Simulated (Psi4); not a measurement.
# N2 (nitrogen): revPBE/def2-TZVPPD

What is the vertical ionisation energy of N2 (nitrogen) at revPBE/def2-TZVPPD? 

Program for the calculation: Psi4 1.11.

**The experiment to reproduce.**

From NIST CCCBDB, for the gas: vertical ionisation energy 15.58 eV.

The runs below are set against these values where they give the same quantity.

### Step 1. The molecule

N2 has 2 atoms, charge 0, and is taken as a singlet. SMILES: `N#N`. The shape is that of a PBE0-D4/def2-TZVP optimisation.

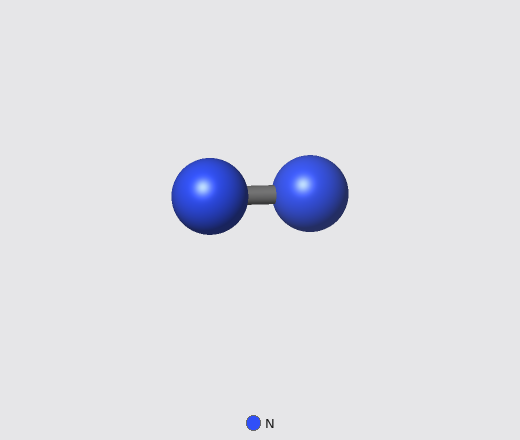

Viewed from a chosen angle; nitrogen blue.

### Step 2. Energy and gradient at revPBE/def2-TZVPPD

Input file n2.xyz:

```xyz
2
N2
N      0.465500    -0.150300     0.239800
N     -0.465500     0.150300    -0.239800
```

Input file calc.py:

```python
import psi4

psi4.set_memory('1600 MB')
psi4.set_num_threads(1)
psi4.core.set_output_file('n2.out', False)

with open('n2.xyz') as f:
    atoms = ''.join(f.readlines()[2:])
mol = psi4.geometry('0 1\n' + atoms + 'symmetry c1')

psi4.set_options({
    'basis': 'def2-TZVPPD',
    'reference': 'rks',
    'puream': True,
    'e_convergence': 1e-09,
    'd_convergence': 1e-08,
    'scf_type': 'pk',
    'dft_radial_points': 99,
    'dft_spherical_points': 590,
})

energy_value, wavefunction = psi4.gradient('REVPBE', molecule=mol, return_wfn=True)
print('gradient / Eh bohr^-1')
print(energy_value.np.round(6))
print(f'energy = {wavefunction.energy():.10f} Eh')
```

On the command line:

```sh
$ python calc.py
```

n2.out (excerpt; [...] marks lines left out):

```text
[...]
  Running in c1 symmetry.
[...]
  Nuclear repulsion =   23.798341769446306
[...]
  Multiplicity = 1
[...]
  Nalpha       = 7
  Nbeta        = 7
[...]
    Number of basis functions: 74
[...]
   @RKS iter   1:  -109.46691074445096   -3.44629e-01   6.03423e-03 ADIIS/DIIS
[...]
   @RKS iter   8:  -109.54828522948176   -2.70006e-13   1.68442e-10 DIIS
[...]
    Orbital Energies [Eh]
    ---------------------
    Doubly Occupied:
       1A    -14.087867     2A    -14.086478     3A     -1.041895
       4A     -0.492928     5A     -0.426735     6A     -0.426735
       7A     -0.374867
[...]
  @RKS Final Energy:  -109.54828522948176
   => Energetics <=
    Nuclear Repulsion Energy =             23.7983417694463064
    One-Electron Energy =                -194.9246845182220227
    Two-Electron Energy =                  75.2726683988358047
    DFT Exchange-Correlation Energy =     -13.6946108795418429
    Empirical Dispersion Energy =           0.0000000000000000
    VV10 Nonlocal Energy =                  0.0000000000000000
    Total Energy =                       -109.5482852294817633
[...]
 Multipole Moments:
 ------------------------------------------------------------------------------------
     Multipole            Electronic (a.u.)      Nuclear  (a.u.)        Total (a.u.)
 ------------------------------------------------------------------------------------
 L = 1.  Multiply by 2.5417464519 to convert [e a0] to [Debye]
 Dipole X            :          0.0000000            0.0000000            0.0000000
 Dipole Y            :         -0.0000000            0.0000000           -0.0000000
 Dipole Z            :          0.0000000            0.0000000            0.0000000
 Magnitude           :                                                    0.0000000
[...]
  -Total Gradient:
     Atom            X                  Y                   Z
    ------   -----------------  -----------------  -----------------
       1       -0.046427983900     0.000000000000     0.000000000000
       2        0.046427983900     0.000000000000    -0.000000000000
[...]
```

Standard output:

```text
gradient / Eh bohr^-1
[[-0.046428  0.        0.      ]
 [ 0.046428  0.       -0.      ]]
energy = -109.5482852295 Eh
```

It took 6.9 s on 1 thread of Intel Xeon Platinum 8375C at 2.90GHz (Ice Lake), shared host; peak memory 0.49 GiB.

### Step 3. The doublet cation: a single-point energy at U-revPBE/def2-TZVPPD

Input file job.py:

```python
import psi4

psi4.set_memory(1600000000)
psi4.set_num_threads(1)
psi4.set_output_file('psi4.out', False)

m = psi4.geometry("""
1 2
N      0.465500    -0.150300     0.239800
N     -0.465500     0.150300    -0.239800
symmetry c1
""")

psi4.set_options({
    'basis': 'def2-TZVPPD',
    'reference': 'uks',
    'puream': True,
    'e_convergence': 1e-09,
    'd_convergence': 1e-08,
    'scf_type': 'pk',
    'dft_radial_points': 99,
    'dft_spherical_points': 590,
    'maxiter': 200,
})

energy_value, wavefunction = psi4.energy('revpbe', return_wfn=True)
psi4.oeprop(wavefunction, 'WIBERG_LOWDIN_INDICES', 'MULLIKEN_CHARGES', 'LOWDIN_CHARGES')
print('E =', round(energy_value, 9))
for k, v in sorted(psi4.core.scalar_variables().items()):
    print(f'{k:45s} {v:18.10f}')
```

On the command line:

```sh
$ python job.py
```

psi4.out (excerpt; [...] marks lines left out):

```text
[...]
  Running in c1 symmetry.
[...]
  Nuclear repulsion =   23.798341769446306
[...]
  Multiplicity = 2
[...]
  Nalpha       = 7
  Nbeta        = 6
[...]
    Number of basis functions: 74
[...]
   @UKS iter   1:  -108.96917661018011    1.53105e-01   2.99167e-03 ADIIS/DIIS
[...]
   @UKS iter   7:  -108.98497009613772   -4.35705e-11   9.47678e-09 DIIS
[...]
   @S^2 Observed:                7.524364116E-01
[...]
  @UKS Final Energy:  -108.98497009613772
   => Energetics <=
    Nuclear Repulsion Energy =             23.7983417694463064
    One-Electron Energy =                -188.7383685749168478
    Two-Electron Energy =                  69.2569313858615772
    DFT Exchange-Correlation Energy =     -13.3018746765287368
    Empirical Dispersion Energy =           0.0000000000000000
    VV10 Nonlocal Energy =                  0.0000000000000000
    Total Energy =                       -108.9849700961377152
[...]
 Multipole Moments:
 ------------------------------------------------------------------------------------
     Multipole            Electronic (a.u.)      Nuclear  (a.u.)        Total (a.u.)
 ------------------------------------------------------------------------------------
 L = 1.  Multiply by 2.5417464519 to convert [e a0] to [Debye]
 Dipole X            :          0.0000000            0.0000000            0.0000000
 Dipole Y            :          0.0000000            0.0000000            0.0000000
 Dipole Z            :          0.0000000            0.0000000            0.0000000
 Magnitude           :                                                    0.0000000
[...]
  Mulliken Charges: (a.u.)
   Center  Symbol    Alpha    Beta     Spin     Total
       1     N     3.50000  3.00000  0.50000  0.50000
       2     N     3.50000  3.00000  0.50000  0.50000
   Total alpha =  7.00000, Total beta =  6.00000, Total charge =  1.00000
  Lowdin Charges: (a.u.)
   Center  Symbol    Alpha    Beta     Spin     Total
       1     N     3.50000  3.00000  0.50000  0.50000
       2     N     3.50000  3.00000  0.50000  0.50000
  Total alpha =  7.00000, Total beta =  6.00000, Total charge =  1.00000
[...]
```

Standard output:

```text
E = -108.984970096
CURRENT ENERGY                                   -108.9849700961
CURRENT REFERENCE ENERGY                         -108.9849700961
DD SOLVATION ENERGY                                 0.0000000000
DFT FUNCTIONAL TOTAL ENERGY                      -108.9849700961
DFT TOTAL ENERGY                                 -108.9849700961
DFT VV10 ENERGY                                     0.0000000000
DFT XC ENERGY                                     -13.3018746765
GRID ELECTRONS ALPHA                                6.9999999882
GRID ELECTRONS BETA                                 5.9999999882
GRID ELECTRONS TOTAL                               12.9999999764
NUCLEAR REPULSION ENERGY                           23.7983417694
ONE-ELECTRON ENERGY                              -188.7383685749
PCM POLARIZATION ENERGY                             0.0000000000
PE ENERGY                                           0.0000000000
SCF ITERATION ENERGY                             -108.9849700961
SCF ITERATIONS                                      7.0000000000
SCF TOTAL ENERGY                                 -108.9849700961
TWO-ELECTRON ENERGY                                69.2569313859
XC GRID RADIAL POINTS                              99.0000000000
XC GRID SPHERICAL POINTS                          590.0000000000
XC GRID TOTAL POINTS                           114080.0000000000
```

Run time: 5.7 s. Hardware: 1 thread of Intel Xeon Platinum 8375C at 2.90GHz (Ice Lake), shared host; peak memory 0.49 GiB.

### Step 4. Results

Level: revPBE/def2-TZVPPD.

```
                                          quantity          value
                          singlet N2: total energy  -109.54829 Eh
                         singlet N2: dipole moment         0.00 D
                           singlet N2: HOMO energy      -10.20 eV
                           singlet N2: LUMO energy       -1.72 eV
                         singlet N2: HOMO–LUMO gap        8.48 eV
              singlet N2: largest force on an atom     2.387 eV/Å
                      doublet cation: total energy  -108.98497 Eh
doublet cation: HOMO energy (highest over α and β)      -22.53 eV
 doublet cation: LUMO energy (lowest over α and β)      -20.53 eV
                              doublet cation: ⟨S²⟩          0.752
vertical ionisation energy (to the doublet cation)      15.329 eV
```

**Reading.** Removing an electron at fixed nuclei costs 15.33 eV (353 kcal/mol). The largest force (singlet N2) is 2.39 eV/Å: the shape isn't a stationary point for this species at this level. The negative HOMO energy of the first species, 10.20 eV, lies 5.13 eV below that difference. The measured vertical value is 15.58 eV (NIST CCCBDB): this level is 0.25 eV (1.6 %) too low.
